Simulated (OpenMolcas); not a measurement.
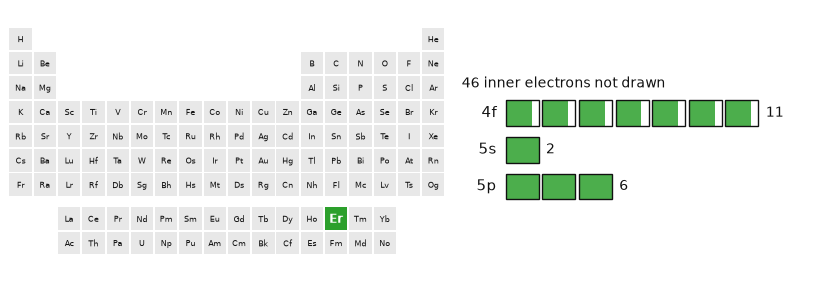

Fig. 1: Left, the place of erbium in the periodic table; right, the outer shells of the leading configuration of the lowest level: a box for each of the 2l + 1 orbitals, shaded by the share of the shell that is filled, with the electron count at the right.

## Run report: Er³⁺, multiconfigurational calculation (part 1 of 2)

Er³⁺, among 12 point charges of −0.5 e at 2.28 Å, cuboctahedron (Oh), whose field is part of the energies. Computed at this level: state-averaged CASSCF, active space 11 electrons in the shell 4f, basis ANO-RCC-VTZP, DKH2 scalar Hamiltonian, spin-orbit coupling by RASSI with atomic mean-field integrals (OpenMolcas).

## Results in brief

- outcome: converged
- energy of the lowest spin-free term: −13077.13781 hartree
- energy of the lowest spin-orbit level: −13077.17424 hartree
- largest spread among components of a term: 0.0 cm⁻¹
- hardware: 1 thread of Intel Xeon (Emerald Rapids), 10 GiB of memory available, shared host
- wall time: 27 s

## Notes

Without dynamic correlation the splittings between terms come out too large, often by 20 to 50 %. Limits: high states of lower spin left out of the spin-orbit mixing; point charges have no covalency; spin-free states above about 45,000 cm⁻¹ are left out of the spin-orbit step.

## Input file
```
&GATEWAY
Coord
1

Er 0.0 0.0 0.0
Basis=ANO-RCC-VTZP
Group=XYZ
NoMove
AngMom=0.0 0.0 0.0
AMFI
XField
6 Angstrom 0
1.612203 1.612203 0.000000 -0.500000
1.612203 -1.612203 0.000000 -0.500000
0.000000 1.612203 1.612203 -0.500000
0.000000 1.612203 -1.612203 -0.500000
1.612203 0.000000 1.612203 -0.500000
1.612203 0.000000 -1.612203 -0.500000
&SEWARD
&RASSCF
FileOrb=start.orb
Symmetry=2
Spin=4
nActEl=11 0 0
Inactive=15 12
Ras2=0 7
CIRoot=35 35 1
SDav=35
CIMx=300
Iter=120 100
PrWF=0.3
OrbListing=Nothing
MaxOrb=0
>>> COPY $Project.JobIph JOB001
&RASSCF
FileOrb=start.orb
Symmetry=2
Spin=2
nActEl=11 0 0
Inactive=15 12
Ras2=0 7
CIRoot=112 112 1
SDav=112
CIMx=300
Iter=120 100
PrWF=0.3
OrbListing=Nothing
MaxOrb=0
CIOnly
>>> COPY $Project.JobIph JOB002
&RASSI
NrOfJobIphs=2 30 56
1 2 3 4 5 6 7 8 9 10 11 12 13 14 15 16 17 18 19 20 21 22 23 24 25 26 27
28 29 30
1 2 3 4 5 6 7 8 9 10 11 12 13 14 15 16 17 18 19 20 21 22 23 24 25 26 27
28 29 30 31 32 33 34 35 36 37 38 39 40 41 42 43 44 45 46 47 48 49 50 51
52 53 54 55 56
IphNames
JOB001
JOB002
EJob
SpinOrbit
DIPRint=1.0
SOCoupling=1000.0
Subsets=2
Property=9
'ANGMOM' 1 'ANGMOM' 2 'ANGMOM' 3 'MLTPL  1' 1 'MLTPL  1' 2 'MLTPL  1' 3
'AMFI' 1 'AMFI' 2 'AMFI' 3
SOProperty=3
'ANGMOM' 1 'ANGMOM' 2 'ANGMOM' 3
```

The file start.orb holds starting orbitals from an earlier step. A driver script formed the levels outside the program, from RASSI's spin-orbit matrix and the active-space energies, averaged over the components of each term or state.

Launched with:
```bash
OMP_NUM_THREADS=1 MOLCAS_MEM=2252 MOLCAS_PROJECT=a pymolcas a.inp > a.log  # once for each step of the input, in one work folder
```

## The program's output (extracts)
```
--- SEWARD ---
Basis set label: ER.ANO-RCC...8S7P5D3F2G1H.

      Electronic valence basis set:
      ------------------
      Associated Effective Charge  68.000000 au
      Associated Actual Charge     68.000000 au
      Nuclear Model: Point charge

      Shell  nPrim  nBasis  Cartesian Spherical Contaminant
         s      25       8        X
         p      22       7        X
         d      15       5                 X
         f      11       3                 X
         g       4       2                 X
         h       2       1                 X
                  Relativistic Douglas-Kroll-Hess integrals:
                    - DKH order of Hamiltonian: 2
                    - DKH order of Properties : 0
                  Atomic mean-field integrals
--- RASSCF ---
Wave function specifications:
      -----------------------------

      Number of closed shell electrons          54
      Number of electrons in active shells      11
      Max number of holes in RAS1 space          0
      Max nr of electrons in RAS3 space          0
      Number of inactive orbitals               27
      Number of active orbitals                  7
      Number of secondary orbitals              70
      Spin quantum number                      1.5
      State symmetry                             2
Orbital specifications:
      -----------------------

      Symmetry species                           1   2
                                                ag  au
      Frozen orbitals                            0   0
      Inactive orbitals                         15  12
      Active orbitals                            0   7
      RAS1 orbitals                              0   0
      RAS2 orbitals                              0   7
      RAS3 orbitals                              0   0
      Secondary orbitals                        36  34
      Deleted orbitals                           0   0
      Number of basis functions                 51  53
      Number of CSFs                            35
      Number of root(s) required                35
      Iter CI   SX   CI       RASSCF       Energy    max ROT     max BLB   max BLB  Level Ln srch  Step   QN
          iter iter root      energy       change     param      element    value   shift minimum  type update
 Nr of preliminary CI iterations:   1
      Total energies have been shifted. Add               -13000.00 au
        1   1   11    0   -76.89016698    0.00E+00  -7.32E-02   18  34 2  3.66E-01*  0.00   0.00    SX    NO
        2   1   13    0   -76.92119897   -3.10E-02*  7.49E-02   16  32 2 -3.68E-01*  0.00   0.00    SX    NO
        3   1   10    0   -76.88024342    4.10E-02*  7.80E-02   16  32 2  4.44E-01*  0.00   0.00    SX    NO
        4   1   13    0   -76.87339806    6.85E-03*  8.31E-02   16  32 2 -4.26E-01*  0.00   0.00    SX    NO
        5   1   10    0   -76.83317770    4.02E-02*  4.43E-02   16  32 2  5.03E-01*  0.00   0.48    SX   YES
        6   1   12    0   -77.05318651   -2.20E-01* -2.97E-03   16  39 2  2.92E-02*  0.00   0.96    QN   YES
        7   1   10    0   -77.05408206   -8.96E-04* -8.18E-04   16  32 2  3.12E-03*  0.00   1.04    QN   YES
        8   1    8    0   -77.05410602   -2.40E-05* -1.14E-04   15  18 1 -7.21E-04*  0.00   0.97    QN   YES
        9   1    6    0   -77.05410674   -7.29E-07* -1.50E-05   10  23 2 -1.17E-04*  0.00   0.91    QN   YES
       10   1    4    0   -77.05410676   -1.35E-08*  8.93E-07    9  18 1  6.53E-06   0.00   1.02    QN   YES
       11   1    2    0   -77.05410676   -1.27E-11  -7.85E-08   15  16 1 -4.06E-07   0.00   2.50    QN   YES
      Convergence after 11 iterations
       12   1    2    0   -77.05410676   -1.27E-11  -7.85E-08   14  37 2  5.23E-08   0.00   2.50    QN   YES
      Natural orbitals and occupation numbers for root  1
      sym 2:   1.164340   1.835660   1.835660   2.000000   1.835660   1.164340   1.164340
      Natural orbitals and occupation numbers for root  2
      sym 2:   1.358705   1.165356   1.957292   1.852503   1.577398   1.438520   1.650227
      Natural orbitals and occupation numbers for root  3
      sym 2:   1.126421   1.950519   1.891210   1.367339   1.703058   1.313836   1.647618
::    RASSCF root number  1 Total energy: -13077.13780747
::    RASSCF root number  2 Total energy: -13077.13766707
::    RASSCF root number  3 Total energy: -13077.13766707
::    RASSCF root number  4 Total energy: -13077.13766707
::    RASSCF root number  5 Total energy: -13077.13752408
::    RASSCF root number  6 Total energy: -13077.13752408
::    RASSCF root number  7 Total energy: -13077.13742138
::    RASSCF root number  8 Total energy: -13077.13742138
::    RASSCF root number  9 Total energy: -13077.13742138
::    RASSCF root number 10 Total energy: -13077.13740732
::    RASSCF root number 11 Total energy: -13077.13729770
::    RASSCF root number 12 Total energy: -13077.13729770
::    RASSCF root number 13 Total energy: -13077.13729770
::    RASSCF root number 14 Total energy: -13077.05422849
::    RASSCF root number 15 Total energy: -13077.05422849
::    RASSCF root number 16 Total energy: -13077.05422849
::    RASSCF root number 17 Total energy: -13077.05410794
::    RASSCF root number 18 Total energy: -13077.05402073
::    RASSCF root number 19 Total energy: -13077.05402073
::    RASSCF root number 20 Total energy: -13077.05402073
::    RASSCF root number 21 Total energy: -13077.05399945
::    RASSCF root number 22 Total energy: -13077.00662472
::    RASSCF root number 23 Total energy: -13077.00662472
::    RASSCF root number 24 Total energy: -13077.00662472
::    RASSCF root number 25 Total energy: -13077.00653430
::    RASSCF root number 26 Total energy: -13077.00653430
::    RASSCF root number 27 Total energy: -13077.00635503
::    RASSCF root number 28 Total energy: -13077.00635503
::    RASSCF root number 29 Total energy: -13077.00635503
::    RASSCF root number 30 Total energy: -13077.00610231
--- RASSCF ---
Wave function specifications:
      -----------------------------

      Number of closed shell electrons          54
      Number of electrons in active shells      11
      Max number of holes in RAS1 space          0
      Max nr of electrons in RAS3 space          0
      Number of inactive orbitals               27
      Number of active orbitals                  7
      Number of secondary orbitals              70
      Spin quantum number                      0.5
      State symmetry                             2
Orbital specifications:
      -----------------------

      Symmetry species                           1   2
                                                ag  au
      Frozen orbitals                            0   0
      Inactive orbitals                         15  12
      Active orbitals                            0   7
      RAS1 orbitals                              0   0
      RAS2 orbitals                              0   7
      RAS3 orbitals                              0   0
      Secondary orbitals                        36  34
      Deleted orbitals                           0   0
      Number of basis functions                 51  53
      Number of CSFs                           112
      Number of root(s) required               112
      Iter CI   SX   CI       RASSCF       Energy    max ROT     max BLB   max BLB  Level Ln srch  Step   QN
          iter iter root      energy       change     param      element    value   shift minimum  type update
 Nr of preliminary CI iterations:   1
        1   1    0    0-13076.92807540    0.00E+00   0.00E+00   16  32 2 -1.07E-02*  0.00   0.00    SX    NO
      Natural orbitals and occupation numbers for root  1
      sym 2:   1.575379   1.600504   1.594265   1.532548   1.586865   1.543448   1.566991
      Natural orbitals and occupation numbers for root  2
      sym 2:   1.601180   1.563906   1.531518   1.595538   1.546807   1.584316   1.576734
      Natural orbitals and occupation numbers for root  3
      sym 2:   1.550385   1.594523   1.531807   1.590142   1.559449   1.573183   1.600510
::    RASSCF root number  1 Total energy: -13077.05547932
::    RASSCF root number  2 Total energy: -13077.05547932
::    RASSCF root number  3 Total energy: -13077.05547932
::    RASSCF root number  4 Total energy: -13077.05547241
::    RASSCF root number  5 Total energy: -13077.05547241
::    RASSCF root number  6 Total energy: -13077.05547241
::    RASSCF root number  7 Total energy: -13077.05546567
::    RASSCF root number  8 Total energy: -13077.05546567
::    RASSCF root number  9 Total energy: -13077.05543156
::    RASSCF root number 10 Total energy: -13077.05543156
::    RASSCF root number 11 Total energy: -13077.05543156
::    RASSCF root number 12 Total energy: -13077.02831383
::    RASSCF root number 13 Total energy: -13077.02831383
::    RASSCF root number 14 Total energy: -13077.02831383
::    RASSCF root number 15 Total energy: -13077.02825801
::    RASSCF root number 16 Total energy: -13077.02825801
::    RASSCF root number 17 Total energy: -13077.02824516
::    RASSCF root number 18 Total energy: -13077.02824516
::    RASSCF root number 19 Total energy: -13077.02824516
::    RASSCF root number 20 Total energy: -13077.02823096
::    RASSCF root number 21 Total energy: -13077.01383863
::    RASSCF root number 22 Total energy: -13077.01383863
::    RASSCF root number 23 Total energy: -13077.01383863
::    RASSCF root number 24 Total energy: -13077.01382848
::    RASSCF root number 25 Total energy: -13077.01382848
::    RASSCF root number 26 Total energy: -13077.01382848
::    RASSCF root number 27 Total energy: -13077.01369457
::    RASSCF root number 28 Total energy: -13077.01366085
::    RASSCF root number 29 Total energy: -13077.01366085
::    RASSCF root number 30 Total energy: -13077.01366085
```

(Continued in part 2.)
